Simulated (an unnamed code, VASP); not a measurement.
# Cross-check of RbCl between VASP and the unnamed code

Aim: how closely do two programs agree when they are given the same cell, functional and k mesh?

Method: plane waves, with VASP 6.6.1 beside it; band structure at HSE06, in the unnamed code.

### Step 1. Set-up

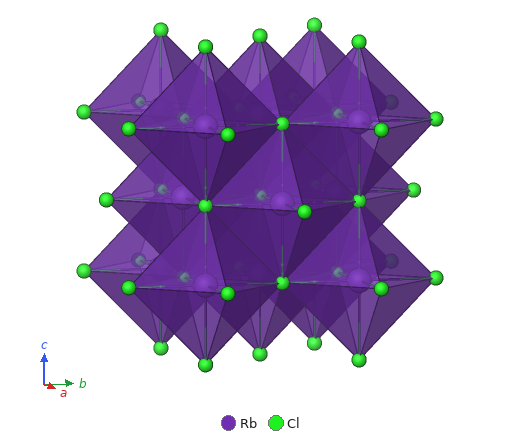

The starting structure, seen slightly off an axis (rubidium purple, chlorine green). This picture shows the conventional cell, with its axes. Some periodic images of atoms are drawn too.

### Step 2. The unnamed code: band structure, HSE06

The unnamed code runs on its default PAW (the set named soft_2) files.

Levels along a path test the potential and the projectors away from the mesh points.

input.yaml

```yaml
crystal:
  lattice:
    - [0.0, 3.2895, 3.2895]
    - [3.2895, 0.0, 3.2895]
    - [3.2895, 3.2895, 0.0]
  atoms:
    - { symbol: Rb, position: [0.0, 0.0, 0.0] }
    - { symbol: Cl, position: [0.5, 0.5, 0.5] }
hamiltonian:
  xc: { exchange: pbe, correlation: pbe, exx: { coeff: 0.25, omega: 0.2 } }
  pseudopotentials: { kind: paw }
kpoints:
  mp_grid: { grid: [4, 4, 4] }
  band_path:
    path:
      - [0.0, 0.0, 0.0]
      - [0.5, 0.0, 0.5]
      - [0.5, 0.22222, 0.72222]
      - [0.40278, 0.34722, 0.75]
      - [0.125, 0.125, 0.25]
      - [0.27778, 0.27778, 0.27778]
      - [0.55556, 0.38889, 0.55556]
      - [0.58333, 0.25, 0.66667]
      - [0.5, 0.30556, 0.69444]
      - [0.48611, 0.48611, 0.52778]
      - [0.625, 0.25, 0.625]
      - [0.5, 0.0, 0.5]
    npoints: 1
scf:
  occupations: { method: gaussian, width: 0.03 }
  n_extra_bands: 7
output:
  forces: true
  stress: true
  eigenvalues: true
```

Command:

```sh
> dft run input.yaml --threads 4 --pin off --max-ram 9216MiB --backend cpu --events-out ev --progress --plain --runs-dir out
```

Numbers of over 12 decimals in the logs are rounded to 6 here.

Log:

```text
Warning: output.stress: scf.convergence.dr2_threshold = 1e-7 eV (the SCF's general default) is looser than the 2e-10 eV advised for a printed stress (1e-10 eV for each atom of the cell: 2). What an SCF threshold leaves in a stress goes as its square root, and in the free energy as the threshold itself, and one threshold admits the most on a small cell: [figures from the program's tests cut] Set scf.convergence.dr2_threshold to 2e-10 eV or tighter. The threshold is an SCF's pass mark: one that does not reach it within its budget of iterations ends unconverged, or closes short of it on a stop that the run arms, and scf.convergence.dr2_threshold's page says what that costs each kind of run
Warning: output.stress: scf.exx.energy_threshold = 1e-6 eV is looser than the 2e-8 eV advised for a stress under a hybrid functional (1e-8 eV for each atom of the cell: 2). Every SCF of the exchange loop can meet its threshold on dr2 while the loop round them stops early: no threshold on dr2 bounds what that leaves in the stress. Set scf.exx.energy_threshold to 2e-8 eV or tighter. The threshold is the loop's pass mark: a loop that does not reach it within its budget of cycles ends unconverged, and scf.exx.energy_threshold's page has the law
scf.n_extra_bands = 7 over 8 filled bands (N_el = 16.0): the run solves 15 bands
Engine: dft, aarch64-unknown-linux-gnu
Pseudopotentials: kind: paw
Pseudopotential: Rb, paw, valence charge 9, recommended cutoff 420 eV (normal), Rb.paw
Pseudopotential: Cl, paw, valence charge 7, recommended cutoff 420 eV (normal), Cl.paw
Functional definition: unnamed
  parameter a_1 = 0.25
  parameter omega_1 = 0.2/angstrom
  exchange = pbe_x + (-a_1)*pbe_x_sr(omega_1) + a_1*exact_x_sr(omega_1)
  correlation = pbe_c
Crystal: 2 atoms, lattice volume = 71.190 Å³
Basis set: ecut = 420 eV, 1411 PW (Γ), exchange–correlation on 64×64×64 points (8 copies of the dense FFT grid, shifted against one another)
Bands: 15, of which v1, the nominal top of the filled ones, is band 8 counted from 1 (7 counted from 0)
Symmetry: 48 space group operations
Space group: Fm-3m (ITA 225), of the structure as read, at distance tolerance 4.1e-5 Å
k-points: 8 of 64
Non-local potential: Rb, projectors of the file, l = 0: 3, l = 1: 2, l = 2: 2
Non-local potential: Cl, projectors of the file, l = 0: 2, l = 1: 2, l = 2: 2
PAW form: soft (Blöchl's): semilocal exchange-correlation on the pseudo side does not see the compensation charge
PAW frozen core: Rb, regenerated for the run's functional, and the local potential with it (the file was generated under x = pbe(κ = 0.804, μ = 0.219515), c = pbe(β = 0.066725))
PAW frozen core: Cl, regenerated for the run's functional, and the local potential with it (the file was generated under x = pbe(κ = 0.804, μ = 0.219515), c = pbe(β = 0.066725))
PAW one-centre angular grid: Rb, 110 points (default); XC on 64 Gauss nodes
PAW one-centre angular grid: Cl, 110 points (default); XC on 64 Gauss nodes
Initial density: superposition of atomic densities (neutral atoms: chi_scale 0, normalization atom), corrected by the library's trained network
Initial wavefunctions: pseudopotential atomic-orbital guess
Functional: x = pbe(κ = 0.804, μ = 0.219515), c = pbe(β = 0.066725), warm-up for x = pbe(κ = 0.804, μ = 0.219515) + 0.25 (exact − pbe) at short range (hse, ω = 0.2 Å⁻¹), c = pbe(β = 0.066725)
SCF iter   1: F=—  HF=-4350.753814 eV  |F-HF|=—  |Δ(HF+E_count)|=         —  Δρ=1.01e-3  dr2=7.98e-4  ethr=1.77e-3  ⟨swp⟩=2.0  Hψ=907  notcnv=0
preconditioner: auto → none  [insulator: Δε(μ)=4.994 eV  Ē_g=14.926 eV  σ=0.030 eV  W_gap=1.00  n_scr=14 (ndim 8)  ℏωp=16.5 eV  f_vac=0.104  D(μ)=0.00/eV (n_scr^D=0)]
iter 2 solved again at ethr=2.07e-7 eV; its pass at ethr=4.99e-6 eV (dr2=3.31e-5 eV) is discarded
SCF iter   2: F=-4350.753548 eV  HF=-4350.753556 eV  |F-HF|=8.75e-6  |Δ(HF+E_count)|=   2.58e-4  Δρ=2.31e-4  dr2=3.08e-5  ethr=2.07e-7  ⟨swp⟩=2.6  Hψ=458  notcnv=0  defer=1
SCF 1 stopped early in 2 iterations: F = -4350.753548 eV  dr2 = 3.08e-5
  greatest PAW one-centre occupation: 0.973 electrons in one spin orbital (limit 2), on the Rb atom at site 0 (counted from 0), in its partial waves of l = 0
Initial density: handed on by an earlier stage of this run
Initial wavefunctions: those handed on with the density
Functional: x = pbe(κ = 0.804, μ = 0.219515) + 0.25 (exact − pbe) at short range (hse, ω = 0.2 Å⁻¹), c = pbe(β = 0.066725)
Exchange kernel: α = 0.2500, screened, ω = 0.2000 Å⁻¹, Wigner–Seitz truncation, v(0) = 1121.9529 eV·Å³, q-mesh 4×4×4, nearest image of the exchange supercell L = 18.61 Å, pair-density grid 18×18×18, without the augmentation charges, whose exchange is taken in its separable form by FFT convolution over the k-point mesh (sized by the pseudopotential files, 27×27×27 at the most), smooth part of the exact exchange by density-matrix convolution
Frozen-core exchange: fock
SCF iter   1: F=—  HF=-4354.024044 eV  |F-HF|=—  |Δ(HF+E_count)|=         —  Δρ=2.21e-3  dr2=3.13e-3  ethr=1.92e-6  ⟨swp⟩=8.6  Hψ=614  notcnv=0
preconditioner: auto → none  [insulator: Δε(μ)=6.333 eV  Ē_g=16.820 eV  σ=0.030 eV  W_gap=1.00  n_scr=14 (ndim 8)  ℏωp=16.5 eV  f_vac=0.104  D(μ)=0.00/eV (n_scr^D=0)]
SCF iter   2: F=—  HF=-4354.023199 eV  |F-HF|=—  |Δ(HF+E_count)|=   8.44e-4  Δρ=1.07e-3  dr2=5.97e-4  ethr=1.92e-6  ⟨swp⟩=3.0  Hψ=236  notcnv=0
SCF iter   3: F=—  HF=-4354.024544 eV  |F-HF|=—  |Δ(HF+E_count)|=   1.34e-3  Δρ=3.36e-4  dr2=1.17e-4  ethr=1.92e-6  ⟨swp⟩=3.2  Hψ=256  notcnv=0  defer=1
SCF iter   4: F=-4354.024514 eV  HF=-4354.024513 eV  |F-HF|=1.39e-7  |Δ(HF+E_count)|=   3.01e-5  Δρ=3.21e-5  dr2=1.39e-6  ethr=6.88e-7  ⟨swp⟩=3.0  Hψ=214  notcnv=0
SCF 2 stopped early in 4 iterations: F = -4354.024514 eV  dr2 = 1.39e-6
hybrid outer 1: dexx = +1.544e-3 eV, tail = 4.70e-6 eV
Exchange kernel: α = 0.2500, screened, ω = 0.2000 Å⁻¹, Wigner–Seitz truncation, v(0) = 1121.9529 eV·Å³, q-mesh 4×4×4, nearest image of the exchange supercell L = 18.61 Å, pair-density grid 18×18×18, without the augmentation charges, whose exchange is taken in its separable form by FFT convolution over the k-point mesh (sized by the pseudopotential files, 27×27×27 at the most), smooth part of the exact exchange by density-matrix convolution
Frozen-core exchange: fock
SCF iter   1: F=—  HF=-4354.024516 eV  |F-HF|=—  |Δ(HF+E_count)|=         —  Δρ=2.02e-5  dr2=4.89e-7  ethr=1.47e-7  ⟨swp⟩=5.4  Hψ=374  notcnv=0
preconditioner: auto → none  [insulator: Δε(μ)=6.324 eV  Ē_g=16.818 eV  σ=0.030 eV  W_gap=1.00  n_scr=14 (ndim 8)  ℏωp=16.5 eV  f_vac=0.106  D(μ)=0.00/eV (n_scr^D=0)]
SCF iter   2: F=—  HF=-4354.024516 eV  |F-HF|=—  |Δ(HF+E_count)|=   9.17e-8  Δρ=4.11e-6  dr2=1.29e-8  ethr=2.84e-9  ⟨swp⟩=3.0  Hψ=210  notcnv=0
SCF iter   3: F=-4354.024516 eV  HF=-4354.024516 eV  |F-HF|=4.44e-10  |Δ(HF+E_count)|=   2.42e-9  Δρ=1.34e-6  dr2=6.61e-9  ethr=4.24e-11  ⟨swp⟩=3.0  Hψ=259  notcnv=0
SCF 3 converged in 3 iterations: F = -4354.024516 eV  dr2 = 6.61e-9
  Residual-converged pass: ⟨swp⟩=3.0  Hψ=200  notcnv=0  max |occ|·‖R‖ = 2.1e-6 eV (tolerance 2.4e-6 eV)  dr2=6.61e-9  dr2_onsite=1.11e-10  max |Δocc| = 0.0e0
hybrid outer 2: dexx = +5.918e-8 eV, tail = 1.39e-8 eV, Δε = 1.08e-3 eV (about 7.73e-5 eV left of the loop's levels)
NSCF: frozen V_eff on 12 k-points
hybrid SCF converged: 2 outer / 7 inner (+2 warm-up), last move |dexx| = 5.92e-8 eV, tail = 1.39e-8 eV
Stability not checked: this state was not tested for a lower state beside it, because the functional holds exact exchange (a hybrid, or Hartree-Fock), whose exchange loop this test does not read (fock_operator; see scf.lower_state_search)
Free energy (F): -4354.024516 eV
Frozen-core exchange: fock
Harris-Foulkes:  -4354.024516 eV  (|F-HF|=4.44e-10)
Internal energy: -4354.024516 eV  (E = F + TS)
E sigma→0 (E₀):  -4354.024516 eV
Fermi energy:    3.173076 eV
--- Per-component energies (eV) ---
  E_band       = -129.697358
  E_kinetic    = 355.163283
  E_local      = -808.264432  (includes V_loc(G=0)·N_el)
  E_nonlocal   = 200.852925
  E_hartree    = 220.734558
  E_xc         = -191.662621
  E_vxc        = -207.684594  (∫ρ·V_xc dr)
  E_exx        = -35.639312  (= α·E_x^exact, valence–valence)
  E_paw        = -3292.189255  (= ΣΔE_a)
  E_vpaw       = -39.955868  (= ΣTr[D̂ρ^β])
  E_aug_tail   = 0.000089  (compensation charges beyond the density's cutoff)
  E_ewald      = -802.539380
  E_core_change = -0.480372  (= ΣΔE_core)
  E_smearing   = -0.000000  (= −TS)
  E_closure    = -0.000000  (closes the sum)
  Σ components = -4354.024516   (vs F -4354.024516, Δ=0.00e0)
--- Forces (eV/Å), atoms counted from 1 ---
  atom   1  Rb    -0.00000000     0.00000000     0.00000000
  atom   2  Cl     0.00000000    -0.00000000    -0.00000000
  max |Σ_I F_I| component: 9.27e-30 eV/Å
--- Stress (GPa, compression-positive) ---
        0.600590       0.000000      -0.000000
        0.000000       0.600590       0.000000
       -0.000000      -0.000000       0.600590
  P = ⅓ Tr σ = 0.6006 GPa (6.006 kbar)
--- Band table (eV; the first three rows and the last of 8) ---
  k-point 0: bands = [... 4 lower, -8.3642, 0.0112, 0.0112, 0.0112, 6.3348, 9.4398, 9.4398, 9.4398, ... 3 higher]
  k-point 1: bands = [... 4 lower, -8.3471, -0.4729, -0.1700, -0.1700, 7.6199, 9.1635, 10.2328, 10.2328, ... 3 higher]
  k-point 2: bands = [... 4 lower, -8.3305, -0.8749, -0.3402, -0.3402, 9.0797, 9.4096, 11.7599, 11.7599, ... 3 higher]
  k-point 7: bands = [... 4 lower, -8.3470, -0.4478, -0.2348, -0.2348, 9.0499, 9.0499, 10.8739, 10.9454, ... 3 higher]
```

The job ended after 29 s (4 threads of Arm Neoverse N1, shared host; peak memory 0.68 GiB; 1.7 min of CPU time).

### Step 3. VASP: band structure, HSE06

The same cell, functional, mesh and smearing now go to VASP, with its own data sets and cutoff.

Lines of VASP's logs that name or quote its potential files are left out.

INCAR

```
SYSTEM = RbCl
PREC = Accurate
ENCUT = 350
EDIFF = 1E-06
NELM = 100
ISMEAR = 0
SIGMA = 0.03
LREAL = .FALSE.
ALGO = Normal
LHFCALC = .TRUE.
AEXX = 0.25
GGA = PE
HFSCREEN = 0.2
LASPH = .TRUE.
NBANDS = 14
PRECFOCK = Fast
LORBIT = 11
LWAVE = .FALSE.
LCHARG = .FALSE.
KPAR = 4
```

POSCAR

```
RbCl
1.0
    0.0000000000      3.2895000000      3.2895000000
    3.2895000000      0.0000000000      3.2895000000
    3.2895000000      3.2895000000      0.0000000000
Rb Cl
1 1
Direct
    0.0000000000      0.0000000000      0.0000000000
    0.5000000000      0.5000000000      0.5000000000
```

KPOINTS

```
Automatic mesh
0
Gamma
4 4 4
0 0 0
```

KPOINTS_OPT

```
Line mode
10
Line-mode
Reciprocal
  0.00000000   0.00000000   0.00000000 GAMMA
  0.50000000   0.00000000   0.50000000 X

  0.50000000   0.00000000   0.50000000 X
  0.50000000   0.25000000   0.75000000 W

  0.50000000   0.25000000   0.75000000 W
  0.37500000   0.37500000   0.75000000 K

  0.37500000   0.37500000   0.75000000 K
  0.00000000   0.00000000   0.00000000 GAMMA

  0.00000000   0.00000000   0.00000000 GAMMA
  0.50000000   0.50000000   0.50000000 L

  0.50000000   0.50000000   0.50000000 L
  0.62500000   0.25000000   0.62500000 U

  0.62500000   0.25000000   0.62500000 U
  0.50000000   0.25000000   0.75000000 W

  0.50000000   0.25000000   0.75000000 W
  0.50000000   0.50000000   0.50000000 L

  0.50000000   0.50000000   0.50000000 L
  0.37500000   0.37500000   0.75000000 K

  0.62500000   0.25000000   0.62500000 U
  0.50000000   0.00000000   0.50000000 X
```

Potentials, in the order of the species: Rb_sv and Cl (PBE family, release 64).

Command:

```sh
> mpirun -np 4 vasp_std
```

Log:

```text
[banner, memory and clock lines left out]
running    4 mpi-ranks, on    1 nodes
 distrk:  each k-point on    1 cores,    4 groups
 distr:  one band on    1 cores,    1 groups

 POSCAR found type information on POSCAR RbCl
 POSCAR found :  2 types and       2 ions
 LDA part: xc-table for (Slater+PW92), standard interpolation
 found WAVECAR, reading the header
 POSCAR, INCAR and KPOINTS ok, starting setup
 FFT: planning ... GRIDC
 FFT: planning ... GRID_SOFT
 FFT: planning ... GRID
 reading WAVECAR
 the WAVECAR file was read successfully
 initial charge from wavefunction
 entering main loop
       N       E                     dE             d eps       ncg     rms          rms(c)
DAV:   1    -0.776040677877E+01   -0.77604E+01   -0.46230E-01   236   0.549E+00    0.145E+00
DAV:   2    -0.775977071141E+01    0.63607E-03   -0.12730E-02   266   0.793E-01    0.103E+00
DAV:   3    -0.775589449037E+01    0.38762E-02   -0.48066E-03   260   0.393E-01    0.668E-01
DAV:   4    -0.775542914171E+01    0.46535E-03   -0.13126E-03   254   0.209E-01    0.430E-01
DAV:   5    -0.775533852480E+01    0.90617E-04   -0.17287E-04   338   0.864E-02    0.256E-01
DAV:   6    -0.775530928053E+01    0.29244E-04   -0.35107E-05   250   0.502E-02    0.145E-01
DAV:   7    -0.775530660431E+01    0.26762E-05   -0.14758E-05   258   0.325E-02    0.808E-02
DAV:   8    -0.775530934050E+01   -0.27362E-05   -0.54119E-06   236   0.201E-02    0.454E-02
DAV:   9    -0.775531208301E+01   -0.27425E-05   -0.24021E-06   230   0.133E-02    0.258E-02
DAV:  10    -0.775531398835E+01   -0.19053E-05   -0.11066E-06   196   0.865E-03    0.150E-02
DAV:  11    -0.775531510372E+01   -0.11154E-05   -0.56310E-07   166   0.625E-03    0.884E-03
DAV:  12    -0.775531570107E+01   -0.59735E-06   -0.27953E-07   172   0.437E-03
   1 F= -.77553157E+01 E0= -.77553157E+01  d E =-.577890E-19
 Start KPOINTS_OPT (optional k-point list driver)
k-point batch [1-8\100]
       N       E                     dE             ncg
DAV:   1    -0.692709051763E+03   -0.17664E+04      224
DAV:   2    -0.133307444065E+04   -0.64037E+03      312
DAV:   3    -0.139438290668E+04   -0.61308E+02      278
DAV:   4    -0.139627966224E+04   -0.18968E+01      330
DAV:   5    -0.139630659331E+04   -0.26931E-01      260
DAV:   6    -0.139630702650E+04   -0.43318E-03      342
DAV:   7    -0.139630703345E+04   -0.69578E-05      250
DAV:   8    -0.139630703351E+04   -0.56744E-07      160
[...]
k-point batch [97-100\100]
       N       E                     dE             ncg
DAV:   1     0.136050712141E+04   -0.20596E+04      112
DAV:   2     0.107216752330E+04   -0.28834E+03      158
DAV:   3     0.104545711095E+04   -0.26710E+02      148
DAV:   4     0.104481841834E+04   -0.63869E+00      180
DAV:   5     0.104481104563E+04   -0.73727E-02      160
DAV:   6     0.104481097696E+04   -0.68664E-04      168
DAV:   7     0.104481097614E+04   -0.82788E-06       98
```

(Continued in part 2 of 2.)

[Lines on the potential files, build, host, timing and source positions are cut from VASP's logs without a mark.]

[Logs are printed without paths, hosts, clocks, repeated set-up lines and the standing remarks that a program may print on its own settings, such as how far it seeks lower states.]

[Hosts, paths, dates, database ids (printed as entryN), source tags and the programs' standing remarks are cut or masked in the printed files.]
